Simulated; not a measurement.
# Run report: Al3GaN4, single-point calculation

The run: single-point calculation of Al3GaN4 (Pm, 8 atoms in the cell). Method and program: DFT, PBE, plane waves, PAW, no spin polarisation.

The structure derives from a Materials Project entry. Some settings of this run were made unusual or wrong on purpose. Figures and captions count atoms from 1; the log counts them from 0 in places.

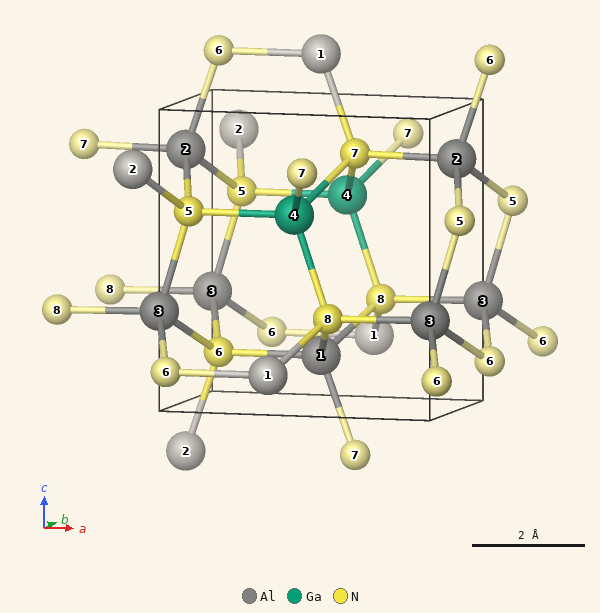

**Figure 1.** The structure as given in the input (ball-and-stick view of the cell of the calculation, seen slightly off an axis; neighbours outside the cell are drawn fainter; atoms are numbered from 1 in the order of the input).

**The input**
```yaml
crystal:
  lattice:
    - [5.0830036552, 0.0, -0.0001787476]
    - [0.0, 3.3086087596, 0.0]
    - [-0.0035781495, 0.0, 5.4553981688]
  atoms:
    - { symbol: Al, position: [0.5001730937, 0.5, 0.1672992374] }
    - { symbol: Al, position: [0.0006527181, 0.5, 0.8350343132] }
    - { symbol: Al, position: [0.0009449671, 0.0, 0.3314836933] }
    - { symbol: Ga, position: [0.4994078364, 0.0, 0.6662203238] }
    - { symbol: "N", position: [0.1100961161, 0.0, 0.6662733443] }
    - { symbol: "N", position: [0.1228290361, 0.5, 0.1671683463] }
    - { symbol: "N", position: [0.6258355402, 0.5, 0.841234153] }
    - { symbol: "N", position: [0.6236596923, 0.0, 0.3252875887] }
basis:
  ecutwfc: 30
kpoints:
  mp_grid: { grid: [6, 8, 4] }
hamiltonian:
  xc: pbe
scf:
  occupations: { method: gaussian, width: 0.05 }
  max_iter: 60
output:
  forces: true
  eigenvalues: true
  stress: true
```

Run as:
```bash
dft run input.yaml --threads 2 --pin off --max-ram 5120MiB --backend cpu --events-out ev --progress --plain --runs-dir out
```

**Output**
```
Warning: basis.ecutwfc = 30 eV is below the records' recommended 420 eV, and the density's cutoff is lower with it unless basis.ecutrho_ratio is high enough to keep the records' density cutoff: compare with a run at a higher cutoff
Engine: dft, x86_64-unknown-linux-gnu
Pseudopotentials: kind: paw
Pseudopotential: Al, paw, valence charge 3, recommended cutoff 420 eV (normal), Al.paw
Pseudopotential: Ga, paw, valence charge 13, recommended cutoff 420 eV (normal), Ga.paw
Pseudopotential: N, paw, valence charge 5, recommended cutoff 420 eV (normal), N.paw
Functional definition: PBE
  parameter kappa = 0.804
  parameter beta = 0.06672455060314922
  exchange = pbe_x(kappa = kappa, mu = beta*pi^2/3)
  correlation = pbe_c(beta = beta)
Crystal: 8 atoms, lattice volume = 91.747 Å³
Basis set: ecut = 30 eV, 39 PW (Γ), exchange–correlation on 20×16×20 points (8 copies of the dense FFT grid, shifted against one another)
Bands: 28, of which v1, the nominal top of the filled ones, is band 21 counted from 1 (20 counted from 0)
Symmetry: 2 space group operations
Space group: Pm (ITA 6), of the structure as read, at distance tolerance 4.5e-5 Å
k-points: 70 of 192 (time reversal used)
Non-local potential: Al, projectors of the file, l = 0: 2, l = 1: 2, l = 2: 1
Non-local potential: Ga, projectors of the file, l = 0: 2, l = 1: 2, l = 2: 3, l = 3: 1
Non-local potential: N, projectors of the file, l = 0: 2, l = 1: 2, l = 2: 1
PAW form: soft (Blöchl's): semilocal exchange-correlation on the pseudo side does not see the compensation charge
PAW one-centre angular grid: Al, 110 points (default); XC on 64 Gauss nodes
PAW one-centre angular grid: Ga, 590 points (default); XC on 64 Gauss nodes
PAW one-centre angular grid: N, 110 points (default); XC on 64 Gauss nodes
Initial density: superposition of atomic densities (neutral atoms: chi_scale 0, normalization atom), corrected by the library's trained network
Initial wavefunctions: pseudopotential atomic-orbital guess
Functional: x = pbe(κ = 0.804, μ = 0.2195149727645171), c = pbe(β = 0.06672455060314922)
SCF iter   1: F=—  HF=-6451.718169 eV  |F-HF|=—  |Δ(HF+E_count)|=         —  Δρ=1.14e0  dr2=1.23e3  ethr=1.77e-3  ⟨swp⟩=1.0  Hψ=2394  notcnv=0
preconditioner: auto → LDOS  [metal: Δε(μ)=0.034 eV  Ē_g=12.057 eV  σ=0.050 eV  W_gap=0.37  n_scr=20 (ndim 8)  ℏωp=25.1 eV  f_vac=0.264  D(μ)=1.51/eV (n_scr^D=8)  β→1.0]
SCF iter   2: F=—  HF=-5625.105682 eV  |F-HF|=—  |Δ(HF+E_count)|=    8.27e2  Δρ=1.86e-1  dr2=9.88e1  ethr=1.77e-3  ⟨swp⟩=1.6  Hψ=3160  notcnv=0  defer=12
SCF iter   3: F=—  HF=-5564.430132 eV  |F-HF|=—  |Δ(HF+E_count)|=    6.07e1  Δρ=6.11e-2  dr2=9.33e0  ethr=1.77e-3  ⟨swp⟩=1.6  Hψ=2981  notcnv=0  defer=10
SCF iter   4: F=—  HF=-5560.316044 eV  |F-HF|=—  |Δ(HF+E_count)|=    4.11e0  Δρ=2.06e-2  dr2=1.66e0  ethr=1.77e-3  ⟨swp⟩=1.4  Hψ=2663  notcnv=0  defer=10
SCF iter   5: F=—  HF=-5559.688918 eV  |F-HF|=—  |Δ(HF+E_count)|=   6.27e-1  Δρ=6.64e-3  dr2=1.36e-1  ethr=1.77e-3  ⟨swp⟩=1.3  Hψ=2509  notcnv=0  defer=10
SCF iter   6: F=—  HF=-5559.624734 eV  |F-HF|=—  |Δ(HF+E_count)|=   6.42e-2  Δρ=2.14e-3  dr2=1.62e-2  ethr=3.24e-4  ⟨swp⟩=2.0  Hψ=2531  notcnv=0  defer=15
SCF iter   7: F=—  HF=-5559.618328 eV  |F-HF|=—  |Δ(HF+E_count)|=   6.41e-3  Δρ=4.46e-4  dr2=5.40e-4  ethr=3.86e-5  ⟨swp⟩=2.2  Hψ=2544  notcnv=0  defer=13
SCF iter   8: F=—  HF=-5559.618095 eV  |F-HF|=—  |Δ(HF+E_count)|=   2.32e-4  Δρ=1.03e-4  dr2=2.72e-5  ethr=1.28e-6  ⟨swp⟩=2.5  Hψ=2774  notcnv=0  defer=13
SCF iter   9: F=—  HF=-5559.732585 eV  |F-HF|=—  |Δ(HF+E_count)|=   1.14e-1  Δρ=2.37e-4  dr2=8.85e-5  ethr=6.47e-8  ⟨swp⟩=3.6  Hψ=4056  notcnv=0  defer=52
SCF iter  10: F=—  HF=-5559.732567 eV  |F-HF|=—  |Δ(HF+E_count)|=   1.87e-5  Δρ=1.65e-4  dr2=4.37e-5  ethr=6.47e-8  ⟨swp⟩=1.3  Hψ=1885  notcnv=0  defer=54
SCF iter  11: F=—  HF=-5559.732549 eV  |F-HF|=—  |Δ(HF+E_count)|=   1.75e-5  Δρ=2.94e-5  dr2=1.50e-6  ethr=6.47e-8  ⟨swp⟩=2.0  Hψ=2297  notcnv=0  defer=54
SCF iter  12: F=-5559.732548 eV  HF=-5559.732549 eV  |F-HF|=2.05e-8  |Δ(HF+E_count)|=   6.52e-7  Δρ=3.64e-6  dr2=2.58e-8  ethr=2.38e-10  ⟨swp⟩=4.4  Hψ=7846  notcnv=0
SCF 1 converged in 12 iterations: F = -5559.732548 eV  dr2 = 2.58e-8
  greatest PAW one-centre occupation: 1.008 electrons in one spin orbital (limit 2), on the Ga atom at site 3 (counted from 0), in its partial waves of l = 0
```

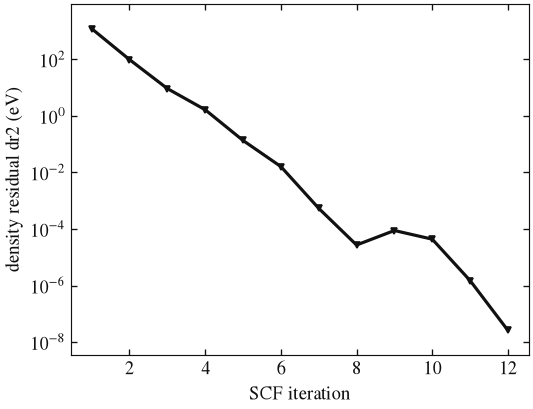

**Figure 2.** Convergence of the self-consistent field: density residual dr2 against the SCF iteration. The residual comes down, with one marked jump up, by a factor of about 3, at step 9.

```
SCF converged after 12 iterations
Free energy (F): -5559.732548 eV
Harris-Foulkes:  -5559.732549 eV  (|F-HF|=2.05e-8)
Internal energy: -5559.730729 eV  (E = F + TS)
E sigma→0 (E₀):  -5559.731639 eV
Entropy (-TS):   -0.001819 eV (-0.227 meV/atom)
Fermi energy:    21.760404 eV
--- Per-component energies (eV) ---
  E_band       = 80.246633
  E_kinetic    = 645.651590
  E_local      = -286.091630  (includes V_loc(G=0)·N_el)
  E_nonlocal   = 135.025993
  E_hartree    = 81.979571
  E_xc         = -500.904455
  E_vxc        = -545.690575  (∫ρ·V_xc dr)
  E_paw        = -3488.273604  (= ΣΔE_a)
  E_vpaw       = -38.087168  (= ΣTr[D̂ρ^β])
  E_aug_tail   = 5.480016  (compensation charges beyond the density's cutoff)
  E_ewald      = -2152.598210
  E_smearing   = -0.001819  (= −TS)
  E_closure    = 0.000000  (closes the sum)
  Σ components = -5559.732548   (vs F -5559.732548, Δ=0.00e0)
--- Forces (eV/Å), atoms counted from 1 ---
  atom   1  Al     0.83660604    -0.00000000     5.88615536
  atom   2  Al     5.87673474    -0.00000000    -0.06022479
  atom   3  Al     3.66672215     0.00000000    -8.56557668
  atom   4  Ga     4.61982009    -0.00000000     8.40165036
  atom   5  N    -64.17925730    -0.00000000     4.38385074
  atom   6  N     -0.22521980    -0.00000000     3.84185485
  atom   7  N     33.18306689    -0.00000000    50.74264016
  atom   8  N     16.24618968     0.00000000   -64.63537204
  max |Σ_I F_I| component: 2.47e-2 eV/Å
--- Stress (GPa, compression-positive) ---
     -671.009614       0.000000      -5.370173
        0.000000    -684.323787       0.000000
       -5.370172       0.000000    -678.514103
  P = ⅓ Tr σ = -677.9492 GPa (-6779.492 kbar)
--- Band table (eV; the first three rows and the last of 70) ---
  k-point 0: bands = ["-49.3763", "-28.2592", "-24.4820", "-21.3570", "-17.2543", "-7.4254", "-6.2532", "-4.4617", "-0.2173", "4.1414", "5.3278", "6.6634", "6.8501", "13.7336", "15.4311", "16.4319", "16.9808", "18.2093", "18.6532", "19.2701", "19.4143", "20.8971", "21.1607", "21.7780", "23.0040", "24.2596", "25.8285", "26.9607"]
  k-point 1: bands = ["-47.7172", "-25.3448", "-23.1423", "-22.8654", "-15.5550", "-6.4892", "-5.1171", "-3.8406", "1.4570", "3.2554", "6.2313", "8.7531", "10.3891", "14.0883", "16.2179", "16.7551", "17.5751", "17.9976", "18.9738", "19.9100", "20.0278", "20.9649", "21.5579", "22.8794", "24.9119", "25.9050", "26.1120", "27.8640"]
  k-point 2: bands = ["-43.0803", "-23.0381", "-21.9682", "-18.3540", "-11.4803", "-5.1289", "-3.4284", "-1.8522", "5.8167", "7.3754", "9.0027", "10.8846", "12.5878", "14.4584", "16.1452", "17.2518", "19.1806", "19.5422", "20.1031", "20.8189", "21.4869", "23.0066", "23.0500", "24.8104", "26.3825", "26.6976", "28.4815", "29.0824"]
  k-point 69: bands = ["-45.5508", "-25.9275", "-22.1714", "-22.0413", "-8.8358", "-5.5507", "-3.5663", "-2.9764", "3.2069", "3.9025", "10.1167", "12.7376", "13.5259", "15.2084", "16.0537", "16.7103", "17.0024", "18.1911", "19.6222", "20.2321", "20.7867", "22.4084", "24.1704", "27.3053", "27.8569", "29.2395", "29.3686", "31.0720"]
```

**What the run reported**

```json
{"quantity": "outcome", "value": "converged"}
{"quantity": "space group (tolerance 0.01 Å)", "value": "Pm (6)"}
{"quantity": "electrons treated", "value": "42"}
{"quantity": "free energy", "value": "−5559.7325 eV"}
{"quantity": "Fermi energy", "value": "21.760 eV"}
{"quantity": "gap on the k-point mesh", "value": "none (metallic)"}
{"quantity": "pressure", "value": "−677.95 GPa"}
{"quantity": "largest force (length of the vector)", "value": "66.646 eV/Å"}
{"quantity": "hardware", "value": "2 threads of Intel Xeon @ 2.70GHz, 189 GiB of memory available, shared host"}
{"quantity": "wall time", "value": "1.1 s (CPU time 1.9 s)"}
{"quantity": "peak memory", "value": "0.29 GiB"}
```

**Diagnosis**

This input holds a deliberate fault: a cutoff far too low (`basis.ecutwfc`). The plane-wave basis is far from complete, so energies, forces and above all the stress are wrong. The program still converged, but the numbers can't be taken as results for the intended system. Warnings of the run: the cutoff is below the recommended one.
